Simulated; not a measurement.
# Where V_Ca-I_O puts its levels in the gap of CaO (Fm-3m)

Charge states of V_Ca-I_O in CaO (Fm-3m), set against the band edges. Model: a cell of 54 host atoms with 1 site emptied and I put on another atom's site.

Program: an electronic-structure code. Level of theory: place-levels on r2SCAN runs: charge-transition levels and formation energies with image-charge correction and potential alignment at the atomic sites; PAW set soft_1. Results are calculated unless marked as measured.

## 1. The structure

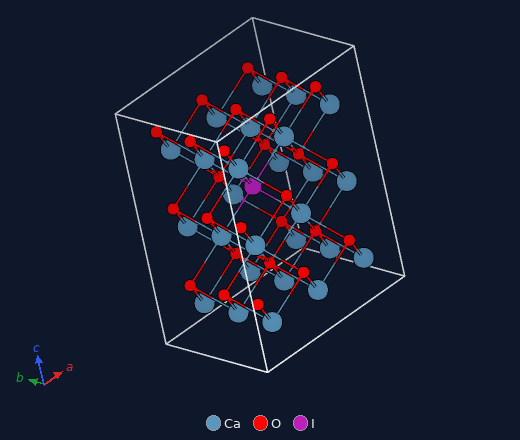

The cell as given, slightly off an axis (calcium blue, oxygen red, iodine pink).

The cell holds 53 atoms: 26 Ca, 26 O and 1 I. Cell: a = 10.173 Å, b = 10.173 Å, c = 10.173 Å, α = 60.0°, β = 60.0°, γ = 60.0°. It derives from CaO (space group Fm-3m). Nearest the centre at fractional (0.583, 0.583, 0.417): I28 at 1.20 Å, O32 at 2.68 Å, O44 at 2.68 Å, O34 at 2.68 Å, Ca35 at 2.68 Å, O46 at 2.68 Å, Ca47 at 2.68 Å, Ca45 at 2.68 Å.

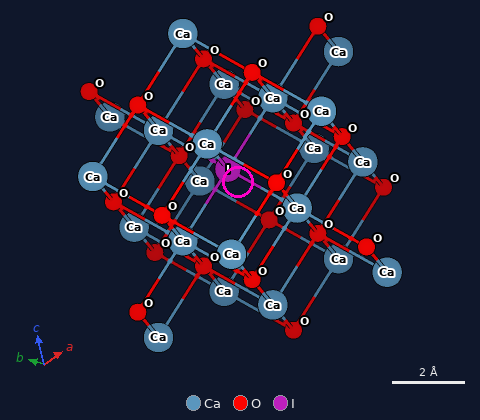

The atoms within 5 Å of the centre. A ring marks the centre wherever it is empty.

As a file:

```xyz
53
Lattice="0.0000 7.1931 7.1931 7.1931 0.0000 7.1931 7.1931 7.1931 0.0000" Properties=species:S:1:pos:R:3 pbc="T T T"
Ca    0.0000    0.0000    0.0000
O     2.3977    2.3977    2.3977
Ca    2.3977    2.3977    0.0000
O     4.7954    4.7954    2.3977
Ca    4.7954    4.7954    0.0000
O     7.1931    7.1931    2.3977
Ca    2.3977    0.0000    2.3977
O     4.7954    2.3977    4.7954
Ca    4.7954    2.3977    2.3977
O     7.1931    4.7954    4.7954
Ca    7.1931    4.7954    2.3977
O     9.5908    7.1931    4.7954
Ca    4.7954    0.0000    4.7954
O     7.1931    2.3977    7.1931
Ca    7.1931    2.3977    4.7954
O     9.5908    4.7954    7.1931
Ca    9.5908    4.7954    4.7954
O    11.9885    7.1931    7.1931
Ca    0.0000    2.3977    2.3977
O     2.3977    4.7954    4.7954
Ca    2.3977    4.7954    2.3977
O     4.7954    7.1931    4.7954
Ca    4.7954    7.1931    2.3977
O     7.1931    9.5908    4.7954
Ca    2.3977    2.3977    4.7954
O     4.7954    4.7954    7.1931
Ca    4.7954    4.7954    4.7954
I     7.1931    7.1931    7.1931
Ca    7.1931    7.1931    4.7954
O     9.5908    9.5908    7.1931
Ca    4.7954    2.3977    7.1931
O     7.1931    4.7954    9.5908
Ca    7.1931    4.7954    7.1931
O     9.5908    7.1931    9.5908
Ca    9.5908    7.1931    7.1931
O    11.9885    9.5908    9.5908
Ca    0.0000    4.7954    4.7954
O     2.3977    7.1931    7.1931
Ca    2.3977    7.1931    4.7954
O     4.7954    9.5908    7.1931
Ca    4.7954    9.5908    4.7954
O     7.1931   11.9885    7.1931
Ca    2.3977    4.7954    7.1931
O     4.7954    7.1931    9.5908
Ca    4.7954    7.1931    7.1931
O     7.1931    9.5908    9.5908
Ca    7.1931    9.5908    7.1931
O     9.5908   11.9885    9.5908
Ca    4.7954    4.7954    9.5908
O     7.1931    7.1931   11.9885
O     9.5908    9.5908   11.9885
Ca    9.5908    9.5908    9.5908
O    11.9885   11.9885   11.9885
```

Screening for the image-charge correction: ε∞ = 3.85, ε0 = 16.67, computed on the host (DFPT, PBEsol, on the r2SCAN cell), and a cell off the functional's own equilibrium shifts the ionic part.

The cell's shortest repeat is 10.2 Å.

## 2. Charge states

Levels follow from differences of total energies between charge states, each relaxed by itself.

Each atom starts 0.05 Å or so off its site in a random direction: a symmetric start keeps its symmetry, and would miss off-centre moves and Jahn–Teller distortions. Forces are taken at one point at (¼, ¼, ¼). The cell holds 2 electrons more than the neutral one, with a uniform background that keeps it neutral on the whole. The electron count is odd, so at least one spin is unpaired; this run locks the moment at 1 μB.

The sampling was tested on the host first: at the k-points planned (1x1x1 shifted 0.25 0.25 0.25) its energy lies 0.005 eV an atom from the dense-mesh value, under the bound of 0.02 eV set for this test; that bounds the host's error, not the defect's.

One of the inputs; charge, spin and start change from state to state.

File qm2_M1.relax/input.yaml:

```yaml
crystal:
  lattice:
    - [0.0, 2.39769239, 2.39769239]
    - [2.39769239, 0.0, 2.39769239]
    - [2.39769239, 2.39769239, 0.0]
  atoms:
    - { symbol: Ca, position: [0.0, 0.0, 0.0] }
    - { symbol: O, position: [0.5, 0.5, 0.5] }
  supercell: [3, 3, 3]
  defects: [{ vacancy: 50 }, { substitution: { at: 27, symbol: I } }]
total_charge: -2
basis:
  ecutwfc: 500
  xc_grid: 2
hamiltonian:
  xc: r2scan
  pseudopotentials: { kind: paw, paw: { folder: soft_1 } }
kpoints:
  mp_grid: { grid: [1, 1, 1], shift: [0.25, 0.25, 0.25] }
magnetization:
  spin_polarized: true
  initial_magnetization: 1
  spin_locking: { lock_magnetization: hard }
scf:
  occupations: { method: fixed }
  max_iter: 80
output:
  forces: true
  charged_corrections:
    epsilon: 3.85
    static_epsilon: 16.67
    defect_position: [0.583333, 0.583333, 0.416667]
relax:
  f_tol: 0.02
  max_steps: 80
  random_displacement: { amplitude: 0.05, seed: 6995 }
checkpoint:
  write: "../qm2_M1.relax.run"
  compress: false
  write_wavefunctions: true
  write_every: 100000
```

Launch:

```bash
$ dft run input.yaml --threads 4 --pin off --max-ram 15073MiB --backend cpu --events-out ev --progress --plain --runs-dir out
```

Defect states can disperse in a cell of this size, so the energy is taken again at a 2×2×2 shifted mesh, on the relaxed structure.

The run of this state that the levels use, under r2SCAN:

File qm2_M1.point/input.yaml:

```yaml
crystal:
  checkpoint: "../qm2_M1.relax.run"
  host: checkpoint
total_charge: -2
basis:
  ecutwfc: 500
  xc_grid: 2
hamiltonian:
  xc: r2scan
  pseudopotentials: { kind: paw, paw: { folder: soft_1 } }
kpoints:
  mp_grid: { grid: [2, 2, 2], shift: [0.5, 0.5, 0.5] }
magnetization:
  spin_polarized: true
  initial_magnetization: 1
  spin_locking: { lock_magnetization: hard }
scf:
  occupations: { method: fermi_dirac, width: 0.01 }
  max_iter: 80
output:
  forces: true
  eigenvalues: true
  charged_corrections:
    epsilon: 3.85
    static_epsilon: 16.67
    defect_position: [0.583333, 0.583333, 0.416667]
  eigenstates: { localisation: true }
  populations: true
  efg: {}
checkpoint:
  read: "../qm2_M1.relax.run"
  write: "../qm2_M1.point.run"
  compress: false
  write_wavefunctions: false
  write_every: 100000
```

Relaxations under r2SCAN at one point at (¼, ¼, ¼); times on 4 threads of Arm Neoverse V1, shared host:

```tsv
charge	moment (μB)	occupations	outcome	steps	largest displacement against the far atoms (Å)	time
−2	1	fixed	converged	10	1.03	6.2 min
−1	0	fixed	converged	10	1.05	2.9 min
−1	2	fixed	converged	24	1.82	18 min
0	1	fixed	converged	16	1.47	14 min
+1	0	fixed	not converged	-	-	1.7 min
+1	0	fermi-dirac	converged	18	1.89	7.1 min
+1	2	fixed	converged	13	1.81	10 min
```

Single points under r2SCAN at a 2×2×2 shifted mesh; times on 4 threads of Arm Neoverse V1, shared host:

```tsv
charge	moment (μB)	occupations	outcome	time
−2	1	fermi-dirac	converged	4.4 min
−1	0	fermi-dirac	converged	1.9 min
−1	2	fermi-dirac	converged	4.4 min
0	1	fermi-dirac	converged	4.4 min
+1	0	fermi-dirac	converged	95 s
+1	2	fermi-dirac	converged	4.1 min
```

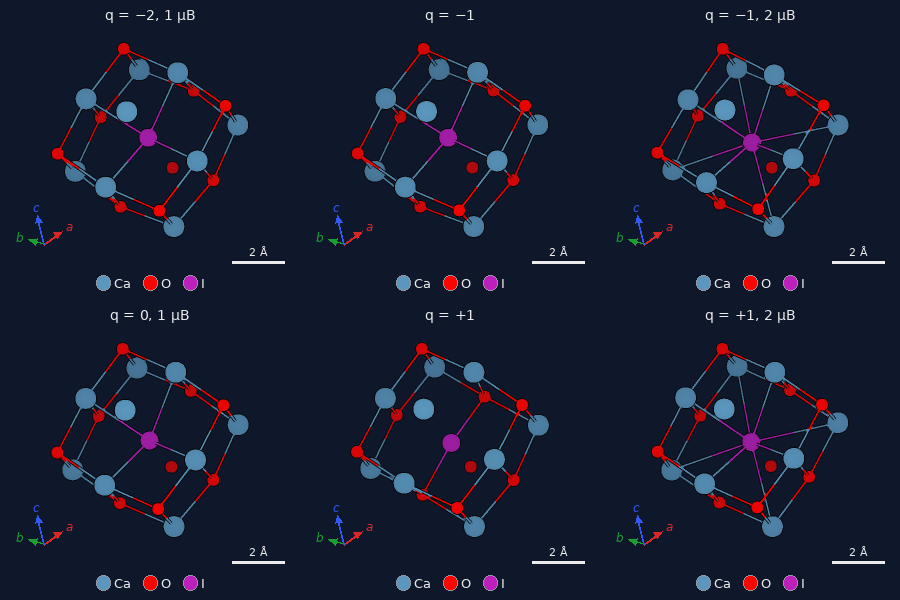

The structures near the centre after relaxation with r2SCAN, by charge. Bonds to atoms that aren't drawn are left out.

Distances (Å) from the ideal centre to the nearest atoms after relaxation with r2SCAN:

```tsv
charge	moment (μB)	1.	2.	3.	4.	5.	6.
−2	1	I 0.18	Ca 2.91	Ca 2.91	Ca 2.92	Ca 2.92	O 2.94
−1	0	I 0.17	Ca 2.91	Ca 2.92	Ca 2.92	Ca 2.93	O 2.94
−1	2	I 0.59	Ca 2.77	Ca 2.78	Ca 2.78	Ca 2.79	O 2.85
0	1	I 0.24	O 2.82	O 2.83	Ca 2.87	Ca 2.88	Ca 2.89
+1	0	I 0.65	O 2.47	O 2.48	Ca 2.84	Ca 2.85	Ca 2.88
+1	2	I 0.58	O 2.84	O 2.84	O 2.84	O 2.84	Ca 2.87
```

## 3. place-levels, r2SCAN

A charged cell interacts with its images and the background, and its potential has another zero than the host's. place-levels removes the first by a point-charge model, screened by the static dielectric constant since the ions have relaxed around the charge, and the second by comparing potentials at atoms far from the defect.

The host is a run of the defect-free crystal in the same cutoffs, grids and k-points, so that basis and sampling errors cancel in part in the differences. The host is run in a cell of 2 atoms on a matching mesh. Its band edges are searched through the zone by a band path, so the gap is smaller than, or equal to, that on the mesh. Chemical potentials are energies per atom of Ca (fcc), O (O2 molecule) and I (solid I2 (Cmce)), run with the same functional and cutoff.

File levels.point.yaml:

```yaml
host:
  run: host.point.run
states: [qm2_M1.point.run, qm1.point.run, qm1_M2.point.run, q0_M1.point.run, qp1.point.run, qp1_M2.point.run]
geometry_from:
  qm2_M1.point.run: qm2_M1.relax.run
  qm1.point.run: qm1.relax.run
  qm1_M2.point.run: qm1_M2.relax.run
  q0_M1.point.run: q0_M1.relax.run
  qp1.point.run: qp1.relax_smeared.run
  qp1_M2.point.run: qp1_M2.relax.run
chemical_potentials:
  Ca:
    energy: -1821.671293
    dataset: <sha256 of the dataset>
  O:
    energy: -565.989614
    dataset: <sha256 of the dataset>
  I:
    energy: -7528.116164
    dataset: "<sha256 of the dataset>"
epsilon: 3.85
static_epsilon: 16.67
vertical:
  - { from: qm2_M1.point.run, to: qm2_M1.point_neutral.run }
  - { from: qm1.point.run, to: qm1.point_neutral.run }
  - { from: qm1_M2.point.run, to: qm1_M2.point_neutral.run }
  - { from: qp1.point.run, to: qp1.point_neutral.run }
  - { from: qp1_M2.point.run, to: qp1_M2.point_neutral.run }
```

Launch:

```bash
$ dft place-levels levels.point.yaml -- --threads 4 --pin off --max-ram 15073MiB
```

Numbers of over 12 decimals in the logs are rounded to 6 here.

What it wrote:

```text
[... repeated set-up lines and file paths are left out, and long positions are rounded to six places ...]
(+1/0) 0.959 eV above the valence edge, 3.239 eV under the conduction edge; not on the lower envelope
(0/-1) 0.762 eV above the valence edge, 3.436 eV under the conduction edge; not on the lower envelope
(-1/-2) 4.238 eV above the valence edge (+4.691 eV without the band-filling correction), in the conduction band
(+1/-1) 0.860 eV above the valence edge, 3.337 eV under the conduction edge: charges between them are lowest nowhere
formation energy of charge +1: +10.140 eV with the Fermi level at the valence edge
formation energy of charge 0: +11.099 eV with the Fermi level at the valence edge
formation energy of charge -1: +11.861 eV with the Fermi level at the valence edge
formation energy of charge -2: +16.099 eV with the Fermi level at the valence edge
vertical -2 to 0: no energy, since no alignment is typed
  the change from vertical[0].from (qm2_M1.point.run) to vertical[0].to (qm2_M1.point_neutral.run): by its spins about the atoms it stands at 0.636 0.634 0.353, with an rms radius of about 2.6 Å (1.5 1.5 1.5 Å across the planes of the cell's vectors); [...]
vertical -1 to 0: no energy, since no alignment is typed
  the change from vertical[1].from (qm1.point.run) to vertical[1].to (qm1.point_neutral.run): by its potential at epsilon 3.85 it stands at 0.582 0.584 0.413, with an rms radius of about 3.4 Å (2.0 2.0 2.0 Å across the planes of the cell's vectors); [...]
vertical -1 to 0: no energy, since no alignment is typed
  the change from vertical[2].from (qm1_M2.point.run) to vertical[2].to (qm1_M2.point_neutral.run): by its potential at epsilon 3.85 it stands at 0.465 0.465 0.533, with an rms radius of about 1.9 Å (1.1 1.1 1.1 Å across the planes of the cell's vectors); [...]
vertical +1 to 0: no energy, since no alignment is typed
  the change from vertical[3].from (qp1.point.run) to vertical[3].to (qp1.point_neutral.run): by its potential at epsilon 3.85 it stands at 0.606 0.607 0.393, with an rms radius of about 1.9 Å (1.1 1.1 1.1 Å across the planes of the cell's vectors); [...]
vertical +1 to 0: no energy, since no alignment is typed
  the change from vertical[4].from (qp1_M2.point.run) to vertical[4].to (qp1_M2.point_neutral.run): by its potential at epsilon 3.85 it stands at 0.603 0.603 0.380, with an rms radius of about 2.4 Å (1.3 1.3 1.5 Å across the planes of the cell's vectors); [...]
  edges by r2scan, gap 4.197 eV; the host is sampled to repeats of 20.35 Å
  the defect's cells are sampled to repeats of 20.35 Å, like sampling
  charge +1: -69778.2829 eV with its correction of +0.289 eV, at epsilon 16.67, aligned at sites: +0.1518 eV, mean over 10 atomic sites at or beyond 5.09 Å from the defect at [0.5833, 0.5833, 0.4167], with +0.000000 for the charge's moments and without [...]
  charge 0: +0.000 eV for its dipole among its images, +4.951 omitted
  charge -1: -69761.6887 eV with its correction of -0.023 eV, at epsilon 16.67, aligned at sites: +0.1610 eV, mean over 10 atomic sites at or beyond 5.09 Å from the defect at [0.5833, 0.5833, 0.4167], with +0.000000 for the charge's moments and without [...]
  charge -2: -69749.5604 eV with its correction of +0.063 eV, at epsilon 16.67, aligned at sites: +0.2439 eV, mean over 10 atomic sites at or beyond 5.09 Å from the defect at [0.5833, 0.5833, 0.4167], with +0.000000 for the charge's moments and without [...]
  charge +1: states[4] (qp1.point.run) stands 0.070 eV higher, with a moment of 0.00 μB against 2.00
  charge -1: states[2] (qm1_M2.point.run) stands 3.377 eV higher, with a moment of 2.00 μB against 0.00
  of states[5] (qp1_M2.point.run): it parts from the run at its places by a charge that spreads by about 1.5 Å along one vector (1.4 Å or more is wide), by its potential at epsilon 3.85, taken for that of held ions (one typed too small widens it), where the [...]
  of states[3] (q0_M1.point.run): its alignment with the host at atomic sites is doubtful: the cell is too small to show whether the defect's potential has decayed: take a larger one; [...]
  of states[1] (qm1.point.run): it parts from the run at its places by a charge that spreads by about 2 Å along one vector (1.4 Å or more is wide), by its potential at epsilon 3.85, taken for that of held ions (one typed too small widens it), where the cell [...]
  of states[0] (qm2_M1.point.run): it parts from the run at its places by a charge that spreads by about 1.5 Å along one vector (1.4 Å or more is wide), by the spins about the atoms, where the cell does not tell a trapped carrier from a band state. [...]
  of states[4] (qp1.point.run): its alignment with the host at atomic sites is doubtful: the cell is too small to show whether the defect's potential has decayed: take a larger one; [...]
  of states[2] (qm1_M2.point.run): its alignment with the host at atomic sites is doubtful: the cell is too small to show whether the defect's potential has decayed: take a larger one; [...]
  of vertical[0].from (qm2_M1.point.run): its moments are held at its close (magnetization.spin_locking), by a field of 0.038 eV a Bohr magneton, and its energy and levels are of the state that this holds: a run that lets them go can end lower; [...]
  vertical[0].to (qm2_M1.point_neutral.run): levels filled in part (TS 0.008 eV): its energy is of no whole electron's
  of vertical[0].to (qm2_M1.point_neutral.run): stability_check_not_made
  of vertical[1].from (qm1.point.run): it parts from the run at its places by a charge that spreads by about 2 Å along one vector (1.4 Å or more is wide), by its potential at epsilon 3.85, taken for that of held ions (one typed too small widens it), where the [...]
  vertical[1].to (qm1.point_neutral.run): levels filled in part (TS 0.008 eV): its energy is of no whole electron's
  of vertical[1].to (qm1.point_neutral.run): stability_check_not_made
  of vertical[2].from (qm1_M2.point.run): its moments are held at its close (magnetization.spin_locking), by a field of 0.881 eV a Bohr magneton, and its energy and levels are of the state that this holds: a run that lets them go can end lower; [...]
  of vertical[2].to (qm1_M2.point_neutral.run): it set out from the moments of a save, which an earlier run chose (saved_moments_taken); stability_check_not_made
  of vertical[3].to (qp1.point_neutral.run): stability_check_not_made
  of vertical[4].from (qp1_M2.point.run): stability_check_not_made; [...]
  of vertical[4].to (qp1_M2.point_neutral.run): it set out from the moments of a save, which an earlier run chose (saved_moments_taken); stability_check_not_made
```

It took 0.69 s on 4 threads of Arm Neoverse V1, shared host.

Under r2SCAN the gap is 4.20 eV, (+1/0) 0.96, (0/−1) 0.76, (−1/−2) 4.24 (outside the gap) (with band filling) eV; the steps are inverted, so the lowest state changes at (+1/−1) 0.86 eV.

Levels between the charges placed, in eV above the valence top:

```tsv
	gap (eV)	(+1/0)	(0/−1)	(−1/−2)
r2SCAN	4.20	0.96	0.76	4.24
```

Corrections by state:

```tsv
charge	moment (μB)	image terms and alignment (eV)	band filling (eV)	ε used	over the lowest of its charge, as the program ranks them, band filling apart (eV)
+1	2.0	0.289	-	16.67	0.000
0	1.0	0.000	-	-	0.000
−1	0.0	-0.023	-	16.67	0.000
−2	1.0	0.063	-0.453	16.67	0.000
+1	0.0	0.290	-	16.67	0.070
−1	2.0	0.000	-	16.67	3.377
```

The charged structures listed were also run neutral, and place-levels reads from each pair, by the potential or the spins, how wide the charge is by which they differ; that can be the carrier of either run.

```tsv
charge	rms radius (Å)	spread where it is widest against the cell (Å)	wide from (Å)	reading
+1	2.4	1.47	1.44	wide
−1	3.4	1.98	1.44	wide
−2	2.6	1.53	1.44	wide
```

The neutral runs of these pairs need not share the spin of the lowest neutral state, and very wide values only mean spread over the cell.

From the program's caveats on the states, each cut to its opening words:

- charge +1 (2 μB): it parts from the run at its places by a charge that spreads by about 1.5 Å along one vector (1.4 Å or more is wide), by its potential at epsilon 3.85, taken [...]
- charge +1 (2 μB), 0 (1 μB), −1, −2 (1 μB), +1, −1 (2 μB): its alignment with the host at atomic sites is doubtful: the cell is too small to show whether the defect's potential has decayed: take a larger one
- charge +1 (2 μB): the far atoms show a dipole or second moment of the defect's charge, for which the correction takes or leaves out 5.325 eV: further moments aren't read, and [...]
- charge +1 (2 μB), 0 (1 μB), −2 (1 μB), −1 (2 μB): flagged: stability check not made
- charge 0 (1 μB): the far atoms show a dipole or second moment of the defect's charge, for which the correction takes or leaves out 4.951 eV: further moments aren't read, and [...]
- charge −1: it parts from the run at its places by a charge that spreads by about 2 Å along one vector (1.4 Å or more is wide), by its potential at epsilon 3.85, taken for [...]
- charge −1: the far atoms show a dipole or second moment of the defect's charge, for which the correction takes or leaves out 4.835 eV: further moments aren't read, and [...]
- charge −2 (1 μB): it parts from the run at its places by a charge that spreads by about 1.5 Å along one vector (1.4 Å or more is wide), by the spins about the atoms, where the [...]
- charge −2 (1 μB): a band-filling correction moves a carrier to the host's band edge, which changes its energy by -0.453 eV
- charge −2 (1 μB): the host's ions (past the first shell or, of a walk that freed a part, those that it held) aren't shown at rest: they stand up to 0.127 Å off their sites, 0.73 [...]
- charge −2 (1 μB): the far atoms show a dipole or second moment of the defect's charge, for which the correction takes or leaves out 4.679 eV: further moments aren't read, and [...]
- charge −2 (1 μB): its moments are held at its close (magnetization.spin_locking), by a field of 0.038 eV a Bohr magneton, and its energy and levels are of the state that this [...]
- charge +1: the far atoms show a dipole or second moment of the defect's charge, for which the correction takes or leaves out 4.558 eV: further moments aren't read, and [...]
- charge −1 (2 μB): the far atoms show a dipole or second moment of the defect's charge, for which the correction takes or leaves out 4.323 eV: further moments aren't read, and [...]

The host's formation energy from the elements is -3.216 eV per atom; it sets how far the chemical potentials can move.

Limit set by the element alone; other compounds of these elements are not counted. Chemical potentials from the elements' reference states: Ca 0.00 eV, O -6.43 eV, I 0.00 eV. Formation energy by charge state (Ca-rich; gap 4.20 eV):

```tsv
charge	at valence top (eV)	at conduction bottom (eV)	correction included (eV)
+1	3.71	7.90	0.29
0	4.67	4.67	0.00
−1	5.43	1.23	-0.02
−2	9.67	1.27	-0.39
```

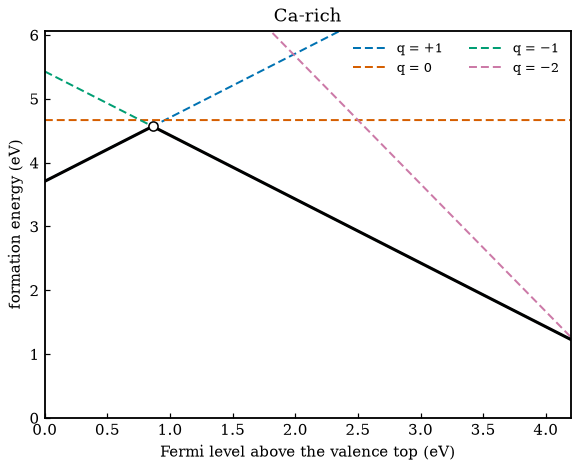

Formation energy against Fermi level; the thick line follows the lowest charge state and circles mark the transition levels.

Limit set by the element alone; other compounds of these elements are not counted. Chemical potentials from the elements' reference states: O 0.00 eV, Ca -6.43 eV, I 0.00 eV. Formation energies (O-rich), with the Fermi level at the valence top and at the conduction bottom (gap 4.20 eV):

```tsv
charge	at valence top (eV)	at conduction bottom (eV)	correction included (eV)
+1	3.71	7.90	0.29
0	4.67	4.67	0.00
−1	5.43	1.23	-0.02
−2	9.67	1.27	-0.39
```

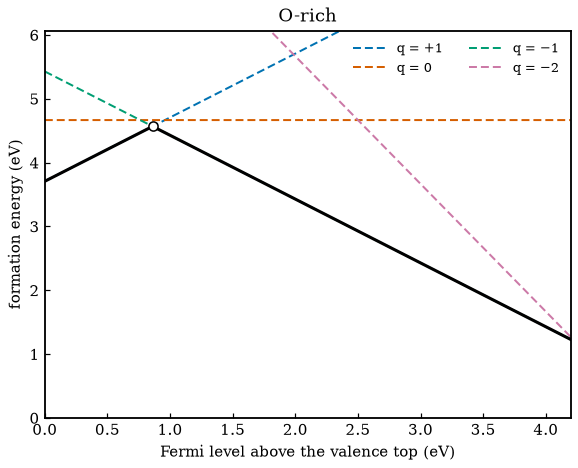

Formation energy against Fermi level; the thick line follows the lowest charge state and circles mark the transition levels.

(Part 1 of 2 ends here.)

[Logs are printed without paths, hosts, clocks, repeated set-up lines and the standing remarks that a program may print on its own settings, such as how far it seeks lower states.]

[Hosts, paths, dates, database ids (printed as entryN), source tags and the programs' standing remarks are cut or masked in the printed files.]

[Where a table of states has a column of steps, it counts the stored structures, which are thinned; the runs took as many ionic steps or more.]

[A defect's name tells the site on which it was built; relaxed atoms can leave that site.]

[For some hosts the program warned that the k-mesh of the response run may be too coarse for force constants and the static dielectric constant; such warnings are not shown here.]
